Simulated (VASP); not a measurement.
# A VASP study of B2O3 (PBEsol + D3(BJ)): structure first, properties next, part 6 of 7

What structure does B2O3 take at this level, and what are its properties? The start is a cell from a database of measured crystal structures.

VASP 6.6.1; PBEsol with D3(BJ); plane waves and PAW (B, O).

So far, gap on the k-mesh (eV): step 2 (full relaxation (PBEsol + D3(BJ))) 6.39; step 3 (second relaxation) 6.39; step 6 (total and projected DOS (PBEsol + D3(BJ))) 6.37; step 8 (volume scan with PBEsol + D3(BJ)) 6.59; step 9 (volume scan with PBEsol + D3(BJ) (run 2)) 6.52.

### Step 13. Volume scan with PBEsol + D3(BJ) (run 6)

INCAR

```
SYSTEM = B2O3
PREC = Accurate
ENCUT = 520
EDIFF = 1E-06
NELM = 100
ISMEAR = 0
SIGMA = 0.05
LREAL = .FALSE.
ALGO = Normal
GGA = PS
IVDW = 12
NBANDS = 51
LORBIT = 11
LWAVE = .FALSE.
LCHARG = .FALSE.
KPAR = 8
ISIF = 2
```

POSCAR

```
B2O3
1.0
    4.3824768410      0.0000000000      0.0000000000
   -2.1912384204      3.7953362758      0.0000000000
    0.0000000000      0.0000000000      8.2895379376
B O
6 9
Direct
    0.3963102903      0.2396948250      0.2261794203
    0.7603051750      0.1566154653      0.5595127536
    0.8433845347      0.6036897097      0.8928460870
    0.2396948250      0.3963102903      0.7738205797
    0.1566154653      0.7603051750      0.4404872464
    0.6036897097      0.8433845347      0.1071539130
    0.6009926312      0.1586110921      0.1257087708
    0.8413889079      0.4423815392      0.4590421041
    0.5576184608      0.3990073688      0.7923754375
    0.1586110921      0.6009926312      0.8742912292
    0.4423815392      0.8413889079      0.5409578959
    0.3990073688      0.5576184608      0.2076245625
    0.1504456449      0.0000000000      0.3333333333
    0.0000000000      0.1504456449      0.6666666667
    0.8495543551      0.8495543551      0.0000000000
```

KPOINTS

```
Automatic mesh
0
Gamma
6 6 3
0 0 0
```

PAW data sets: B and O (PBE family, release 64).

On the command line:

```bash
$ mpirun -np 8 vasp_std
```

Output:

```text
[... set-up lines as in an earlier step ...]
 entering main loop
       N       E                     dE             d eps       ncg     rms          rms(c)
DAV:   1     0.373137160507E+03    0.37314E+03   -0.39427E+04  1734   0.134E+03
DAV:   2    -0.109489760522E+03   -0.48263E+03   -0.46745E+03  2069   0.321E+02
DAV:   3    -0.133769469074E+03   -0.24280E+02   -0.24130E+02  2132   0.728E+01
DAV:   4    -0.134026614124E+03   -0.25715E+00   -0.25682E+00  2180   0.811E+00
[...]
DAV:  12    -0.125080934665E+03   -0.23219E-04   -0.31512E-05  2036   0.277E-02    0.917E-03
DAV:  13    -0.125080937939E+03   -0.32741E-05   -0.92894E-06  2036   0.206E-02    0.323E-03
DAV:  14    -0.125080937985E+03   -0.46673E-07   -0.12656E-06  1292   0.743E-03
   1 F= -.12619848E+03 E0= -.12619848E+03  d E =-.511492E-20
```

The job ended after 13 s (8 MPI ranks of Intel Xeon 6975P-C (Granite Rapids), shared host; peak memory 2.8 GiB).

Parts of OUTCAR (step 13):

```text
 Edisp (eV)   -1.11754

  Total      -7.71244    -7.71244    -5.65563    -0.00000     0.00000     0.00000
  in kB     -89.61945   -89.61945   -65.71905    -0.00000     0.00000     0.00000
  external pressure =      -81.65 kB  Pullay stress =        0.00 kB

 POSITION                                       TOTAL-FORCE (eV/Angst)
 -----------------------------------------------------------------------------------
      1.21159      0.90972      1.87492        -0.015519     -0.065124     -0.041195
      2.98884      0.59441      4.63810         0.064158      0.019122     -0.041195
      2.37329      2.29121      7.40128        -0.048639      0.046002     -0.041195
      0.18205      1.50413      6.41462        -0.048639     -0.046002      0.041195
     -0.97965      2.88561      3.65144        -0.015519      0.065124      0.041195
      0.79760      3.20093      0.88826         0.064158     -0.019122      0.041195
      2.28628      0.60198      1.04207        -0.152680     -0.412855      0.280190
      2.71800      1.67899      3.80525         0.433883      0.074202      0.280190
      1.56943      1.51437      6.56843        -0.281203      0.338653      0.280190
     -0.62181      2.28097      7.24747        -0.281203     -0.338653     -0.280190
      0.09504      3.19335      4.48429        -0.152680      0.412855     -0.280190
      0.52677      2.11635      1.72111         0.433883     -0.074202     -0.280190
      0.65932      0.00000      2.76318         0.490916     -0.000000      0.000000
     -0.32966      0.57099      5.52636        -0.245458      0.425146      0.000000
      1.86158      3.22434      0.00000        -0.245458     -0.425146      0.000000
 -----------------------------------------------------------------------------------
    total drift:                               -0.000014     -0.000021      0.000000

  FREE ENERGIE OF THE ION-ELECTRON SYSTEM (eV)
  ---------------------------------------------------
  free  energy   TOTEN  =      -126.1984774216 eV

  energy  without entropy=     -126.1984774216  energy(sigma->0) =     -126.19847742

[... 1 part as in an earlier step ...]

[... 2 further parts left out ...]
[key lines of the parts left out:]
E-fermi :   0.3491
```

The pressure falls from -4.28 to -8.17 GPa.

The run ends at a pressure of -8.17 GPa, with forces up to 0.52 eV/Å.

### Step 14. Volume scan with PBEsol + D3(BJ) (run 7)

A prediction first. A parabola through the 6 pressures of evenly scaled cells so far, P = -0.01 -224.7 t +433 t² GPa with t = ln(V/V₁) and V₁ the volume at scale 1, gives -11.63 GPa at t = +0.0583.

INCAR is that of step 13.

POSCAR, as its differences from that of step 13:

```diff
@@ -2,5 +2,5 @@
 1.0
-    4.3824768410      0.0000000000      0.0000000000
-   -2.1912384204      3.7953362758      0.0000000000
-    0.0000000000      0.0000000000      8.2895379376
+    4.4103914588      0.0000000000      0.0000000000
+   -2.2051957294      3.8195110440      0.0000000000
+    0.0000000000      0.0000000000      8.3423389659
 B O
```

KPOINTS is that of step 13.

On the command line:

```bash
$ mpirun -np 8 vasp_std
```

Output:

```text
[... set-up lines as in an earlier step ...]
 entering main loop
       N       E                     dE             d eps       ncg     rms          rms(c)
DAV:   1     0.376234674958E+03    0.37623E+03   -0.39374E+04  1734   0.134E+03
DAV:   2    -0.108645143741E+03   -0.48488E+03   -0.47054E+03  2075   0.321E+02
DAV:   3    -0.133444177057E+03   -0.24799E+02   -0.24642E+02  2148   0.733E+01
DAV:   4    -0.133711363257E+03   -0.26719E+00   -0.26685E+00  2180   0.823E+00
[...]
DAV:  12    -0.124942273698E+03   -0.26111E-04   -0.37186E-05  2068   0.301E-02    0.972E-03
DAV:  13    -0.124942276529E+03   -0.28308E-05   -0.97954E-06  2012   0.213E-02    0.343E-03
DAV:  14    -0.124942276569E+03   -0.40720E-07   -0.14486E-06  1308   0.747E-03
   1 F= -.12603879E+03 E0= -.12603879E+03  d E =-.102521E-13
```

It took 13 s on 8 MPI ranks; peak memory 2.8 GiB; 1.7 min of CPU time.

OUTCAR, selected parts (step 14):

```text
 Edisp (eV)   -1.09651

  Total     -11.27971   -11.27971    -8.22952    -0.00000    -0.00000     0.00000
  in kB    -128.59844  -128.59844   -93.82360    -0.00000    -0.00000     0.00000
  external pressure =     -117.01 kB  Pullay stress =        0.00 kB

 POSITION                                       TOTAL-FORCE (eV/Angst)
 -----------------------------------------------------------------------------------
      1.21931      0.91552      1.88687        -0.018816     -0.093480     -0.057026
      3.00788      0.59819      4.66765         0.090364      0.030445     -0.057026
      2.38840      2.30580      7.44842        -0.071548      0.063035     -0.057026
      0.18321      1.51371      6.45547        -0.071548     -0.063035      0.057026
     -0.98589      2.90399      3.67469        -0.018816      0.093480      0.057026
      0.80268      3.22132      0.89391         0.090364     -0.030445      0.057026
      2.30084      0.60582      1.04871        -0.220822     -0.601588      0.408307
      2.73532      1.68968      3.82948         0.631402      0.109557      0.408307
      1.57943      1.52401      6.61026        -0.410580      0.492032      0.408307
     -0.62577      2.29550      7.29363        -0.410580     -0.492032     -0.408307
      0.09565      3.21369      4.51285        -0.220822      0.601588     -0.408307
      0.53012      2.12983      1.73207         0.631402     -0.109557     -0.408307
      0.66352      0.00000      2.78078         0.716347      0.000000     -0.000000
     -0.33176      0.57463      5.56156        -0.358173      0.620375     -0.000000
      1.87343      3.24488      0.00000        -0.358173     -0.620375     -0.000000
 -----------------------------------------------------------------------------------
    total drift:                               -0.000025     -0.000040      0.000000

  FREE ENERGIE OF THE ION-ELECTRON SYSTEM (eV)
  ---------------------------------------------------
  free  energy   TOTEN  =      -126.0387861783 eV

  energy  without entropy=     -126.0387861783  energy(sigma->0) =     -126.03878618

[... 1 part as in an earlier step ...]

[... 2 further parts left out ...]
[key lines of the parts left out:]
E-fermi :   0.1489
```

The pressure falls from -8.17 to -11.70 GPa. The parabola predicted -11.63 GPa, +0.07 GPa off.

### Step 15. Comparing the runs

Times are for 8 MPI ranks of Intel Xeon 6975P-C (Granite Rapids), shared host. The series side by side:

| no. | volume scale | energy above the lowest point (meV/atom) | pressure (GPa) | gap on the k-mesh (eV) | time | memory (GiB) |
| --- | --- | --- | --- | --- | --- | --- |
| 1 | 0.94 | 25.67 | 15.56 | 6.588 | 10 s | 2.5 |
| 2 | 0.96 | 11.3 | 9.870 | 6.522 | 10 s | 2.5 |
| 3 | 0.98 | 2.94 | 4.700 | 6.455 | 10 s | 2.5 |
| 4 | 1 | 0 | -0.002706 | 6.390 | 11 s | 2.4 |
| 5 | 1.02 | 2.05 | -4.278 | 6.326 | 11 s | 2.5 |
| 6 | 1.04 | 8.58 | -8.165 | 6.262 | 13 s | 2.8 |
| 7 | 1.06 | 19.23 | -11.70 | 6.199 | 13 s | 2.8 |

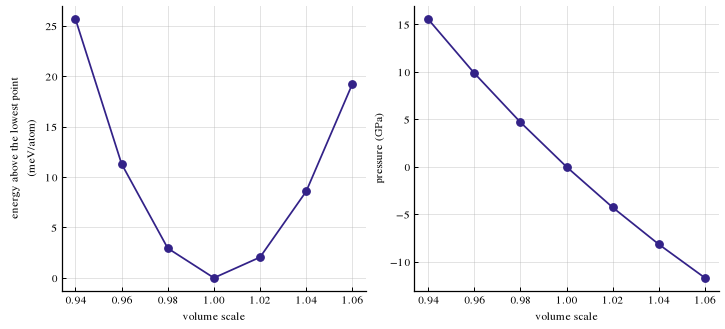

The series as plots.

### Step 16. Fit for PBEsol + D3(BJ)

This step: Birch-Murnaghan fit, PBEsol with D3(BJ); plane waves and PAW (VASP 6.6.1).

Derived from the runs above.

Numbers from this step:

| Quantity | Value |
| --- | --- |
| pressure derivative of the bulk modulus | 3.744 |
| r.m.s. error of the fit | 5.48e-6 eV/atom |
| minimum inside the sampled range | yes |
| bulk modulus | 223.1 GPa |
| equilibrium volume of the fit | 8.852 Å³/atom |

Table of energy above the fitted minimum by volume:

| volume (Å³/atom) | energy above the fitted minimum (eV/atom) |
| --- | --- |
| 8.308 | 0.0257 |
| 8.485 | 0.0113 |
| 8.662 | 0.00294 |
| 8.838 | 4.0e-6 |
| 9.015 | 0.00205 |
| 9.192 | 0.00859 |
| 9.369 | 0.0192 |

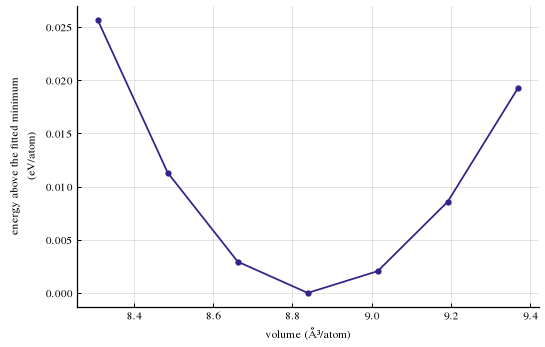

Energy above the fitted minimum against volume.

The fitted volume lies +0.15 % from the relaxed one. At a finite cutoff and mesh the minimum of the energy and the zero of the stress don't quite coincide, and the relaxation stops at a threshold. The atoms bear forces along the scan, since they were held; freeing them would lower the modulus.

(Part 6 of 7 ends here.)

[Lines on the potential files, build, host, timing and source positions are cut from VASP's logs without a mark.]

[Logs are printed without paths, hosts, clocks, repeated set-up lines and the standing remarks that a program may print on its own settings, such as how far it seeks lower states.]

[Hosts, paths, dates, database ids (printed as entryN), source tags and the programs' standing remarks are cut or masked in the printed files.]

[A measured line is paired with the nearest computed mode of its activity, which favours agreement.]

[In band tables of VASP the shares of atoms and orbitals are scaled to a sum of 1 inside the atoms' spheres.]
